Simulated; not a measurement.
# Single-point calculation, with input and output: LiNbO2

System: LiNbO2 (8 atoms in the cell).
Method: DFT PBE, scalar-relativistic, plane waves, PAW; levels and slopes on a dense k mesh at the converged density, no spin polarisation.

The structure derives from an entry of the Crystallography Open Database. Figures and captions count atoms from 1; the log counts them from 0 in places.

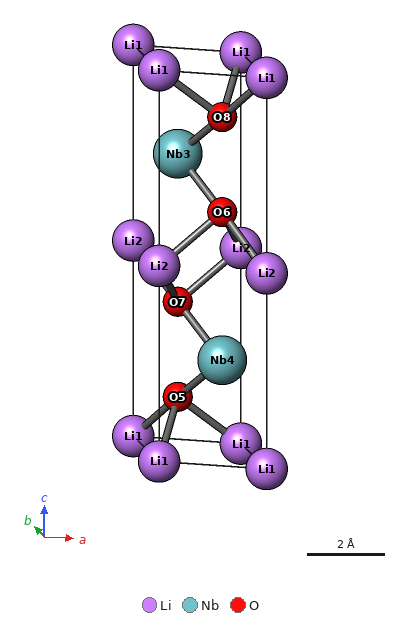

Figure 1. The structure (ball-and-stick view of the cell of the calculation, seen slightly off an axis; atoms are numbered from 1 in the order of the input).

**The input**
```yaml
crystal:
  lattice:
    - [2.921, 0.0, 0.0]
    - [-1.4605, 2.5296602, 0.0]
    - [0.0, 0.0, 10.459]
  atoms:
    - { symbol: Li, position: [0.0, 0.0, 0.0] }
    - { symbol: Li, position: [0.0, 0.0, 0.5] }
    - { symbol: Nb, position: [0.33333333, 0.66666667, 0.75] }
    - { symbol: Nb, position: [0.66666667, 0.33333333, 0.25] }
    - { symbol: O, position: [0.33333333, 0.66666667, 0.1285] }
    - { symbol: O, position: [0.66666667, 0.33333333, 0.6285] }
    - { symbol: O, position: [0.33333333, 0.66666667, 0.3715] }
    - { symbol: O, position: [0.66666667, 0.33333333, 0.8715] }
basis:
  ecutwfc: 420
kpoints:
  mp_grid: { grid: [18, 18, 4] }
hamiltonian:
  xc: pbe
scf:
  occupations: { method: gaussian, width: 0.05 }
output:
  forces: true
  eigenvalues: true
  eigenstates:
    nscf_kmesh: { grid: [42, 42, 12] }
    top_band: c6
    de_dk: true
    localisation: true
  stress: true
checkpoint:
  write: ck
  compress: false
  write_wavefunctions: false
  write_every: 100000
```

Hardware: 2 threads of Intel Xeon (Granite Rapids), 32 GiB of memory available, shared host.

Run as:
```bash
dft run input.yaml --threads 2 --pin off --max-ram 5120MiB --backend cpu --events-out ev --progress --plain --runs-dir out
```

**The program's output**
```
Engine: dft, x86_64-unknown-linux-gnu
Pseudopotentials: kind: paw
Pseudopotential: Li, paw, valence charge 3, recommended cutoff 420 eV (normal), Li.paw
Pseudopotential: Nb, paw, valence charge 13, recommended cutoff 420 eV (normal), Nb.paw
Pseudopotential: O, paw, valence charge 6, recommended cutoff 420 eV (normal), O.paw
Functional definition: PBE
  parameter kappa = 0.804
  parameter beta = 0.06672455060314922
  exchange = pbe_x(kappa = kappa, mu = beta*pi^2/3)
  correlation = pbe_c(beta = beta)
Crystal: 8 atoms, lattice volume = 77.283 Å³
Basis set: ecut = 420 eV, 1499 PW (Γ), exchange–correlation on 40×40×144 points (8 copies of the dense FFT grid, shifted against one another)
Bands: 36, of which v1, the nominal top of the filled ones, is band 28 counted from 1 (27 counted from 0)
Symmetry: 24 space group operations
Space group: P63/mmc (ITA 194), of the structure as read, at distance tolerance 4.3e-5 Å
k-points: 111 of 1296
Non-local potential: Li, projectors of the file, l = 0: 3, l = 1: 2, l = 2: 1
Non-local potential: Nb, projectors of the file, l = 0: 3, l = 1: 2, l = 2: 2, l = 3: 1
Non-local potential: O, projectors of the file, l = 0: 2, l = 1: 2, l = 2: 1
PAW form: soft (Blöchl's): semilocal exchange-correlation on the pseudo side does not see the compensation charge
PAW one-centre angular grid: Li, 110 points (default); XC on 64 Gauss nodes
PAW one-centre angular grid: Nb, 590 points (default); XC on 64 Gauss nodes
PAW one-centre angular grid: O, 110 points (default); XC on 64 Gauss nodes
Initial density: superposition of atomic densities (neutral atoms: chi_scale 0, normalization atom), corrected by the library's trained network
Initial wavefunctions: pseudopotential atomic-orbital guess
Functional: x = pbe(κ = 0.804, μ = 0.2195149727645171), c = pbe(β = 0.06672455060314922)
SCF iter   1: F=—  HF=-11792.784581 eV  |F-HF|=—  |Δ(HF+E_count)|=         —  Δρ=8.83e-3  dr2=2.65e-2  ethr=1.77e-3  ⟨swp⟩=6.5  Hψ=17421  notcnv=0  defer=7
preconditioner: auto → Resta (q_TF=auto, 2.586 Å⁻¹)  ε∞=5.7  [insulator: Δε(μ)=1.578 eV  Ē_g=11.707 eV  σ=0.050 eV  W_gap=1.00  n_scr=26 (ndim 8)  ℏωp=25.3 eV  f_vac=0.000  D(μ)=0.00/eV (n_scr^D=0)  ε∞_Penn≈5.7]
SCF iter   2: F=—  HF=-11792.785279 eV  |F-HF|=—  |Δ(HF+E_count)|=   6.99e-4  Δρ=4.46e-3  dr2=6.76e-3  ethr=4.73e-5  ⟨swp⟩=1.6  Hψ=5042  notcnv=0  defer=14
SCF iter   3: F=—  HF=-11792.787202 eV  |F-HF|=—  |Δ(HF+E_count)|=   1.92e-3  Δρ=5.40e-4  dr2=1.80e-4  ethr=1.21e-5  ⟨swp⟩=2.4  Hψ=5911  notcnv=0  defer=14
SCF iter   4: F=—  HF=-11792.787302 eV  |F-HF|=—  |Δ(HF+E_count)|=   1.00e-4  Δρ=1.23e-4  dr2=1.14e-5  ethr=3.21e-7  ⟨swp⟩=2.0  Hψ=5250  notcnv=0  defer=14
SCF iter   5: F=—  HF=-11792.787201 eV  |F-HF|=—  |Δ(HF+E_count)|=   1.00e-4  Δρ=3.51e-5  dr2=6.48e-7  ethr=2.04e-8  ⟨swp⟩=2.0  Hψ=5396  notcnv=0  defer=14
SCF iter   6: F=—  HF=-11792.787201 eV  |F-HF|=—  |Δ(HF+E_count)|=   2.20e-8  Δρ=6.18e-6  dr2=3.20e-8  ethr=1.16e-9  ⟨swp⟩=2.0  Hψ=5208  notcnv=0  defer=20
SCF iter   7: F=—  HF=-11792.787201 eV  |F-HF|=—  |Δ(HF+E_count)|=   5.65e-9  Δρ=1.33e-6  dr2=1.38e-9  ethr=5.71e-11  ⟨swp⟩=2.0  Hψ=5382  notcnv=0  defer=20
SCF iter   8: F=—  HF=-11792.787201 eV  |F-HF|=—  |Δ(HF+E_count)|=  4.95e-10  Δρ=2.39e-7  dr2=3.12e-11  ethr=2.47e-12  ⟨swp⟩=2.0  Hψ=6562  notcnv=0  defer=20
SCF iter   9: F=-11792.787201 eV  HF=-11792.787201 eV  |F-HF|=3.64e-12  |Δ(HF+E_count)|=  3.46e-11  Δρ=3.64e-8  dr2=6.64e-13  ethr=1.00e-12  ⟨swp⟩=8.9  Hψ=17751  notcnv=0
SCF 1 converged in 9 iterations: F = -11792.787201 eV  dr2 = 6.64e-13
  greatest PAW one-centre occupation: 1.000 electrons in one spin orbital (limit 2), on the Li atom at site 1 (counted from 0), in its partial waves of l = 0
NSCF: frozen V_eff on 1183 k-points
SCF converged after 9 iterations
Free energy (F): -11792.787201 eV
Harris-Foulkes:  -11792.787201 eV  (|F-HF|=3.64e-12)
Internal energy: -11792.787201 eV  (E = F + TS)
E sigma→0 (E₀):  -11792.787201 eV
Fermi energy:    14.563245 eV
--- Per-component energies (eV) ---
  E_band       = -336.616776
  E_kinetic    = 1546.615383
  E_local      = -3398.309900  (includes V_loc(G=0)·N_el)
  E_nonlocal   = 361.359812
  E_hartree    = 1187.033590
  E_xc         = -673.550510
  E_vxc        = -838.193361  (∫ρ·V_xc dr)
  E_paw        = -6820.482908  (= ΣΔE_a)
  E_vpaw       = -382.165841  (= ΣTr[D̂ρ^β])
  E_aug_tail   = 0.009937  (compensation charges beyond the density's cutoff)
  E_ewald      = -3995.462607
  E_smearing   = -0.000000  (= −TS)
  E_closure    = -0.000000  (closes the sum)
  Σ components = -11792.787201   (vs F -11792.787201, Δ=0.00e0)
--- Forces (eV/Å), atoms counted from 1 ---
  atom   1  Li     0.00000000    -0.00000000    -0.00000000
  atom   2  Li    -0.00000000    -0.00000000     0.00000000
  atom   3  Nb    -0.00000000     0.00000000     0.00000000
  atom   4  Nb     0.00000000    -0.00000000    -0.00000000
  atom   5  O      0.00000000    -0.00000000    -1.31439427
  atom   6  O     -0.00000000     0.00000000    -1.31439427
  atom   7  O      0.00000000    -0.00000000     1.31439427
  atom   8  O     -0.00000000     0.00000000     1.31439427
  max |Σ_I F_I| component: 7.40e-17 eV/Å
--- Stress (GPa, compression-positive) ---
        4.187007       0.000000      -0.000000
        0.000000       4.187007       0.000000
       -0.000000       0.000000      11.503448
  P = ⅓ Tr σ = 6.6258 GPa (66.258 kbar)
--- Band table (eV; the first three rows and the last of 111) ---
  k-point 0: bands = ["-42.2892", "-42.2891", "-32.7979", "-32.7976", "-18.7218", "-18.7208", "-17.7834", "-17.7834", "-17.7834", "-17.7834", "-7.1624", "-7.0183", "-5.8072", "-5.6157", "5.2649", "6.1253", "8.0012", "8.0012", "8.0303", "8.0303", "8.2144", "8.7854", "8.7854", "8.8507", "8.8507", "9.7053", "13.3669", "13.7625", "15.4114", "15.4114", "15.4879", "15.4879", "16.2981", "16.3338", "16.4697", "16.4697"]
  k-point 1: bands = ["-42.2892", "-42.2891", "-32.7979", "-32.7977", "-18.7216", "-18.7209", "-17.7834", "-17.7834", "-17.7834", "-17.7834", "-7.1435", "-7.0420", "-5.7767", "-5.6416", "5.3591", "5.9482", "8.0053", "8.0053", "8.0258", "8.0258", "8.4691", "8.7955", "8.7955", "8.8414", "8.8414", "9.4989", "13.4476", "13.7229", "15.4226", "15.4226", "15.4767", "15.4767", "16.3001", "16.3256", "16.4834", "16.4834"]
  k-point 2: bands = ["-42.2891", "-42.2891", "-32.7978", "-32.7978", "-18.7213", "-18.7213", "-17.7834", "-17.7834", "-17.7834", "-17.7834", "-7.0951", "-7.0951", "-5.7069", "-5.7069", "5.6175", "5.6175", "8.0153", "8.0153", "8.0153", "8.0153", "8.8185", "8.8185", "8.8185", "8.8185", "9.0041", "9.0041", "13.6050", "13.6050", "15.4496", "15.4496", "15.4496", "15.4496", "16.3097", "16.3097", "16.5166", "16.5166"]
  k-point 110: bands = ["-42.0791", "-42.0791", "-32.7712", "-32.7712", "-18.8856", "-18.8856", "-18.6002", "-18.6002", "-18.2744", "-18.2744", "-6.2256", "-6.2256", "-5.7333", "-5.7333", "5.6525", "5.6525", "6.9002", "6.9002", "7.0964", "7.0964", "7.6172", "7.6172", "8.5575", "8.5575", "8.6679", "8.6679", "12.8490", "12.8490", "15.3735", "15.3735", "17.6784", "17.6784", "17.7851", "17.7851", "18.0555", "18.0555"]
--- Fermi surface from the table of eigenstates not read: on its mesh, or on one of the eight of every second point, the electrons fill whole bands (an insulator's do; a metal wants a denser output.eigenstates.nscf_kmesh) ---
```

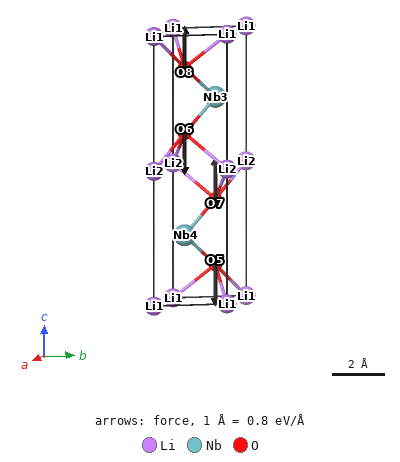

Figure 2. Forces on the atoms as black arrows (ball-and-stick view of the cell of the calculation, seen slightly off an axis; atoms are numbered from 1 in the order of the input). The largest act on all 4 O atoms (1.31 eV/Å). The geometry is not a stationary point of this energy.

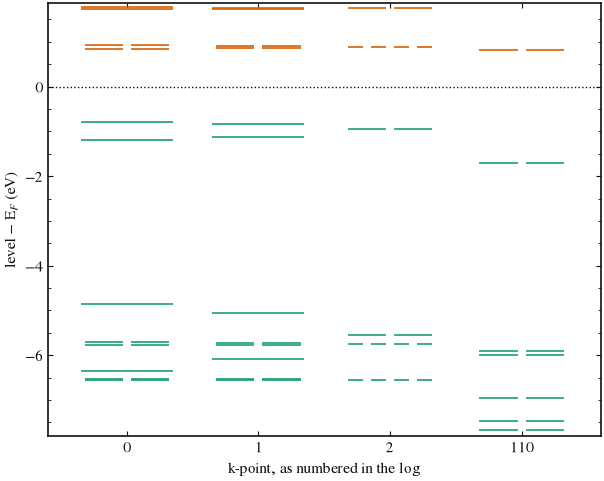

Figure 3. Kohn–Sham levels near the Fermi level (dotted) at the few k-points that the log prints; levels within 0.02 eV of each other stand side by side. Among these points the highest filled and lowest empty levels are 1.61 eV apart, which is the gap on the mesh.

**Summary**

| quantity | value |
| --- | --- |
| outcome | converged |
| space group (tolerance 0.01 Å) | P6₃/mmc (194) |
| electrons treated | 56 |
| free energy | −11792.7872 eV |
| Fermi energy | 14.563 eV |
| gap on the k-point mesh | 1.60 eV |
| pressure | 6.63 GPa |
| largest force (length of the vector) | 1.314 eV/Å |
| wall time | 37 s (CPU time 72 s) |
| peak memory | 1.5 GiB |
